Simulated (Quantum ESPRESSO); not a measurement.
**Run report: Sn, fields calculation**

- system: Sn (P-1, 2 atoms in the cell)
- method: Kohn-Sham DFT of a periodic cell, PBE with D3(BJ), GBRV 1.5 LDA, no spin polarisation (Quantum ESPRESSO 7.5)

The structure derives from a Materials Project entry.

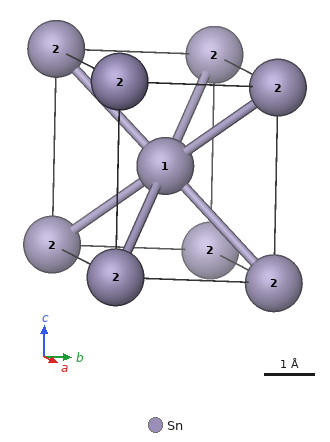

*The input geometry (ball-and-stick view of the cell of the calculation, seen slightly off an axis; atoms are numbered from 1 in the order of the input). An atom can appear more than once, as a periodic image.*

Near neighbours in the periodic cell (some may lie outside the picture): Sn has 6 Sn at 3.02 to 3.27 Å.

## Results in brief

```csv
quantity,value
outcome,converged
space group (tolerance 0.01 Å),P-1 (2)
electrons treated,28
free energy,−4338.1983 eV
Fermi energy,11.046 eV
gap on the k-point mesh,none (metallic)
pressure,−1.23 GPa
largest force (length of the vector),0.025 eV/Å
hardware,"1 thread of Intel Xeon @ 2.90GHz (Ice Lake), 16 GiB of memory available, shared host"
wall time,70 s
peak memory,0.29 GiB
```

## Remarks

Further notes kept with the run: potentials made for another functional. Points of doubt noted for this run: potentials made for another functional.

## The input
```
&CONTROL
  calculation = 'scf'
  prefix = 'pwscf'
  outdir = './tmp'
  pseudo_dir = './pseudo'
  tprnfor = .true.
  tstress = .true.
  disk_io = 'low'
/
&SYSTEM
  ibrav = 0
  nat = 2
  ntyp = 1
  ecutwfc = 45
  ecutrho = 360
  nbnd = 21
  input_dft = 'pbe'
  occupations = 'smearing'
  smearing = 'gaussian'
  degauss = 0.00367493
  vdw_corr = 'grimme-d3'
  dftd3_version = 4
/
&ELECTRONS
  conv_thr = 4d-10
  electron_maxstep = 120
  mixing_beta = 0.5
/
ATOMIC_SPECIES
Sn   118.7100 sn_lda_v1.4.uspp.F.UPF
CELL_PARAMETERS bohr
   0.5628558522   -6.9475483529   -0.1984174447
  -6.9082669561    0.5628558522    0.4927516239
   0.4927516239   -0.1984174447   -7.6264229201
ATOMIC_POSITIONS bohr
Sn    -2.9452880533   -3.2635093047   -3.6615769018
Sn    -6.8893086428    0.5348101842    0.4882841552
K_POINTS automatic
7 7 7 0 0 0
```

## File pp_density.in
```
&INPUTPP
  prefix = 'pwscf'
  outdir = './tmp'
  filplot = 'density.dat'
  plot_num = 0
/
&PLOT
  nfile = 1
  filepp(1) = 'density.dat'
  iflag = 3
  output_format = 6
  fileout = 'density.cube'
/
```

## File pp_potential.in
```
&INPUTPP
  prefix = 'pwscf'
  outdir = './tmp'
  filplot = 'potential.dat'
  plot_num = 11
/
&PLOT
  nfile = 1
  filepp(1) = 'potential.dat'
  iflag = 3
  output_format = 6
  fileout = 'potential.cube'
/
```

## File pp_potential_ks.in
```
&INPUTPP
  prefix = 'pwscf'
  outdir = './tmp'
  filplot = 'potential_ks.dat'
  plot_num = 1
/
&PLOT
  nfile = 1
  filepp(1) = 'potential_ks.dat'
  iflag = 3
  output_format = 6
  fileout = 'potential_ks.cube'
/
```

Run as:
```bash
OMP_NUM_THREADS=1 pw.x -in pw.in > pw.out
OMP_NUM_THREADS=1 pp.x -in pp_density.in > pp_density.out
OMP_NUM_THREADS=1 pp.x -in pp_potential.in > pp_potential.out
OMP_NUM_THREADS=1 pp.x -in pp_potential_ks.in > pp_potential_ks.out
```

## Log
```
This program is part of the open-source Quantum ESPRESSO suite
     for quantum simulation of materials; please cite
         "P. Giannozzi et al., J. Phys.:Condens. Matter 21 395502 (2009);
         "P. Giannozzi et al., J. Phys.:Condens. Matter 29 465901 (2017);
         "P. Giannozzi et al., J. Chem. Phys. 152 154105 (2020);
          URL
     in publications or presentations arising from this work. More details at

     IMPORTANT: XC functional enforced from input :
     Exchange-correlation= PBE
                           (   1   4   3   4   0   0   0)
     Any further DFT definition will be discarded
     Please, verify this is what you really want

     Message from routine setup:
     using ibrav=0 with symmetry is DISCOURAGED, use correct ibrav instead

     G-vector sticks info
     --------------------
     sticks:   dense  smooth     PW     G-vecs:    dense   smooth      PW
     Sum        1361     683    215                41643    14775    2523

     Using Slab Decomposition

     bravais-lattice index     =            0
     lattice parameter (alat)  =       6.9731  a.u.
     unit-cell volume          =     361.7692 (a.u.)^3
     number of atoms/cell      =            2
     number of atomic types    =            1
     number of electrons       =        28.00
     number of Kohn-Sham states=           21
     kinetic-energy cutoff     =      45.0000  Ry
     charge density cutoff     =     360.0000  Ry
     scf convergence threshold =      4.0E-10
     mixing beta               =       0.5000
     number of iterations used =            8  plain     mixing
     Exchange-correlation= PBE
                           (   1   4   3   4   0   0   0)

     celldm(1)=   6.973134  celldm(2)=   0.000000  celldm(3)=   0.000000
     celldm(4)=   0.000000  celldm(5)=   0.000000  celldm(6)=   0.000000

     crystal axes: (cart. coord. in units of alat)
               a(1) = (   0.080718  -0.996331  -0.028455 )
               a(2) = (  -0.990698   0.080718   0.070664 )
               a(3) = (   0.070664  -0.028455  -1.093686 )

     reciprocal axes: (cart. coord. in units 2 pi/alat)
               b(1) = ( -0.080855 -1.010835  0.021075 )
               b(2) = ( -1.020531 -0.080855 -0.063834 )
               b(3) = ( -0.063834  0.021075 -0.919012 )

     PseudoPot. # 1 for Sn read from file:
     sn_lda_v1.4.uspp.F.UPF
     Pseudo is Ultrasoft + core correction, Zval = 14.0
     Generated by new atomic code, or converted to UPF format
     Using radial grid of  891 points,  6 beta functions with:
                l(1) =   0
                l(2) =   0
                l(3) =   1
                l(4) =   1
                l(5) =   2
                l(6) =   2
     Q(r) pseudized with  8 coefficients,  rinner =    1.350   1.350   1.350
                                                       1.350   1.350

     atomic species   valence    mass     pseudopotential
     Sn               14.00   118.71000     Sn( 1.00)

      2 Sym. Ops., with inversion, found ( 1 have fractional translation)

   Cartesian axes

     site n.     atom                  positions (alat units)
         1        Sn     tau(   1) = (  -0.4223765  -0.4680118  -0.5250977  )
         2        Sn     tau(   2) = (  -0.9879787   0.0766958   0.0700236  )

     --------------------------------------------
     DFT-D3 Dispersion Correction (3-body terms):
     --------------------------------------------
       Reference C6 values for interpolation:

         atom   Coordination number   C6
         Sn         0.000          1255.14
         Sn         0.951          1084.09
         Sn         1.950          1010.83
         Sn         2.926           818.29
         Sn         3.912           672.20

       Values used:

         atom   Coordination number  R0_AB[au]  C6      C8
         Sn         5.722            3.957    672.20  84369.06
         Sn         5.722            3.957    672.20  84369.06

         Molecular C6 ( Ry / a.u.^6 ) =      2688.82

     number of k points=   172  Gaussian smearing, width (Ry)=  0.0037

     Number of k-points >= 100: set verbosity='high' to print them.

     Dense  grid:    41643 G-vectors     FFT dimensions: (  48,  48,  48)

     Smooth grid:    14775 G-vectors     FFT dimensions: (  30,  30,  36)

     Initial potential from superposition of free atoms

     starting charge      25.9999, renormalised to      28.0000
     Starting wfcs are   18 randomized atomic wfcs +    3 random wfcs

     Self-consistent Calculation

     iteration #  1     ecut=    45.00 Ry     beta= 0.50
     Davidson diagonalization with overlap
     ethr =  1.00E-02,  avg # of iterations =  8.2

     total energy              =    -318.42564183 Ry
     estimated scf accuracy    <       2.02613373 Ry

     iteration #  2     ecut=    45.00 Ry     beta= 0.50
     Davidson diagonalization with overlap
     ethr =  7.24E-03,  avg # of iterations =  2.0

     total energy              =    -318.84339151 Ry
     estimated scf accuracy    <       0.02920135 Ry

     iteration #  3     ecut=    45.00 Ry     beta= 0.50
     Davidson diagonalization with overlap
     ethr =  1.04E-04,  avg # of iterations =  5.1

     total energy              =    -318.85058529 Ry
     estimated scf accuracy    <       0.00690038 Ry

     iteration #  4     ecut=    45.00 Ry     beta= 0.50
     Davidson diagonalization with overlap
     c_bands:  1 eigenvalues not converged
     ethr =  2.46E-05,  avg # of iterations =  3.0

     total energy              =    -318.85132586 Ry
     estimated scf accuracy    <       0.00112809 Ry

     iteration #  5     ecut=    45.00 Ry     beta= 0.50
     Davidson diagonalization with overlap
     c_bands:  1 eigenvalues not converged
     ethr =  4.03E-06,  avg # of iterations =  3.8

     total energy              =    -318.85170765 Ry
     estimated scf accuracy    <       0.00003922 Ry

     iteration #  6     ecut=    45.00 Ry     beta= 0.50
     Davidson diagonalization with overlap
     ethr =  1.40E-07,  avg # of iterations =  2.5

     total energy              =    -318.85168236 Ry
     estimated scf accuracy    <       0.00004260 Ry

     iteration #  7     ecut=    45.00 Ry     beta= 0.50
     Davidson diagonalization with overlap
     ethr =  1.40E-07,  avg # of iterations =  2.2

     total energy              =    -318.85169243 Ry
     estimated scf accuracy    <       0.00000001 Ry

     iteration #  8     ecut=    45.00 Ry     beta= 0.50
     Davidson diagonalization with overlap
     ethr =  4.04E-11,  avg # of iterations =  7.1

     total energy              =    -318.85169257 Ry
     estimated scf accuracy    <          9.2E-10 Ry

     iteration #  9     ecut=    45.00 Ry     beta= 0.50
     Davidson diagonalization with overlap
     ethr =  3.28E-12,  avg # of iterations =  1.8

     End of self-consistent calculation

     Number of k-points >= 100: set verbosity='high' to print the bands.

     the Fermi energy is    11.0463 ev

!    total energy              =    -318.85169257 Ry
     estimated scf accuracy    <          1.1E-10 Ry
     smearing contrib. (-TS)   =      -0.00011127 Ry
     internal energy E=F+TS    =    -318.85158130 Ry

     The total energy is F=E-TS. E is the sum of the following terms:
     one-electron contribution =    -108.06937378 Ry
     hartree contribution      =      74.66652885 Ry
     xc contribution           =     -85.93868943 Ry
     ewald contribution        =    -199.45510133 Ry
     DFT-D3 Dispersion         =      -0.05494561 Ry

     convergence has been achieved in   9 iterations

     Forces acting on atoms (cartesian axes, Ry/au):

     atom    1 type  1   force =    -0.00007391   -0.00098442   -0.00009186
     atom    2 type  1   force =     0.00007391    0.00098442    0.00009186

     Total force =     0.001402     Total SCF correction =     0.000003

     Computing stress (Cartesian axis) and pressure

          total   stress  (Ry/bohr**3)                   (kbar)     P=      -12.26
  -0.00011513   0.00010428   0.00015413          -16.94       15.34       22.67
   0.00010428  -0.00008510   0.00012918           15.34      -12.52       19.00
   0.00015413   0.00012918  -0.00004987           22.67       19.00       -7.34

=------------------------------------------------------------------------------=
   JOB DONE.
=------------------------------------------------------------------------------=
```

## File pp_density.out
```
This program is part of the open-source Quantum ESPRESSO suite
     for quantum simulation of materials; please cite
         "P. Giannozzi et al., J. Phys.:Condens. Matter 21 395502 (2009);
         "P. Giannozzi et al., J. Phys.:Condens. Matter 29 465901 (2017);
         "P. Giannozzi et al., J. Chem. Phys. 152 154105 (2020);
          URL
     in publications or presentations arising from this work. More details at

     ./tmp/pwscf.save/

     IMPORTANT: XC functional enforced from input :
     Exchange-correlation= PBE
                           (   1   4   3   4   0   0   0)
     Any further DFT definition will be discarded
     Please, verify this is what you really want

     G-vector sticks info
     --------------------
     sticks:   dense  smooth     PW     G-vecs:    dense   smooth      PW
     Sum        1361     683    215                41643    14775    2523

     Using Slab Decomposition

     Calling punch_plot, plot_num =   0
     Writing data to file  density.dat
     Reading data from file  density.dat

     Writing data to be plotted to file density.cube
     Plot Type: 3D                     Output format: Gaussian cube

=------------------------------------------------------------------------------=
   JOB DONE.
=------------------------------------------------------------------------------=
```

## File pp_potential.out
```
This program is part of the open-source Quantum ESPRESSO suite
     for quantum simulation of materials; please cite
         "P. Giannozzi et al., J. Phys.:Condens. Matter 21 395502 (2009);
         "P. Giannozzi et al., J. Phys.:Condens. Matter 29 465901 (2017);
         "P. Giannozzi et al., J. Chem. Phys. 152 154105 (2020);
          URL
     in publications or presentations arising from this work. More details at

     ./tmp/pwscf.save/

     IMPORTANT: XC functional enforced from input :
     Exchange-correlation= PBE
                           (   1   4   3   4   0   0   0)
     Any further DFT definition will be discarded
     Please, verify this is what you really want

     G-vector sticks info
     --------------------
     sticks:   dense  smooth     PW     G-vecs:    dense   smooth      PW
     Sum        1361     683    215                41643    14775    2523

     Using Slab Decomposition

     Calling punch_plot, plot_num =  11
     Writing data to file  potential.dat
     Reading data from file  potential.dat

     Writing data to be plotted to file potential.cube
     Plot Type: 3D                     Output format: Gaussian cube

=------------------------------------------------------------------------------=
   JOB DONE.
=------------------------------------------------------------------------------=
```

## File pp_potential_ks.out
```
This program is part of the open-source Quantum ESPRESSO suite
     for quantum simulation of materials; please cite
         "P. Giannozzi et al., J. Phys.:Condens. Matter 21 395502 (2009);
         "P. Giannozzi et al., J. Phys.:Condens. Matter 29 465901 (2017);
         "P. Giannozzi et al., J. Chem. Phys. 152 154105 (2020);
          URL
     in publications or presentations arising from this work. More details at

     ./tmp/pwscf.save/

     IMPORTANT: XC functional enforced from input :
     Exchange-correlation= PBE
                           (   1   4   3   4   0   0   0)
     Any further DFT definition will be discarded
     Please, verify this is what you really want

     G-vector sticks info
     --------------------
     sticks:   dense  smooth     PW     G-vecs:    dense   smooth      PW
     Sum        1361     683    215                41643    14775    2523

     Using Slab Decomposition

     Calling punch_plot, plot_num =   1
     Writing data to file  potential_ks.dat
     Reading data from file  potential_ks.dat

     Writing data to be plotted to file potential_ks.cube
     Plot Type: 3D                     Output format: Gaussian cube

=------------------------------------------------------------------------------=
   JOB DONE.
=------------------------------------------------------------------------------=
```

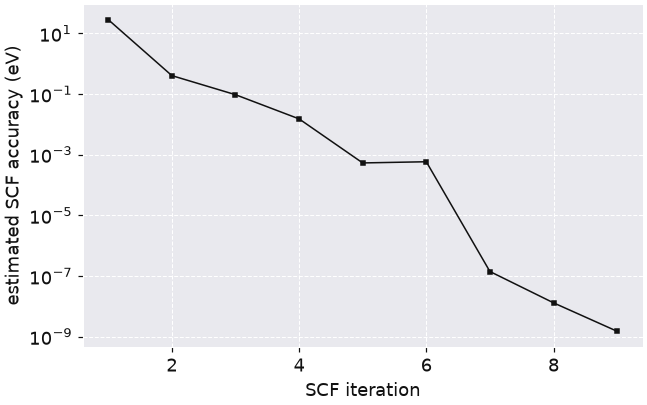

*Convergence of the self-consistent field: estimated SCF accuracy against the iteration.*

The field takes 9 iterations in all.
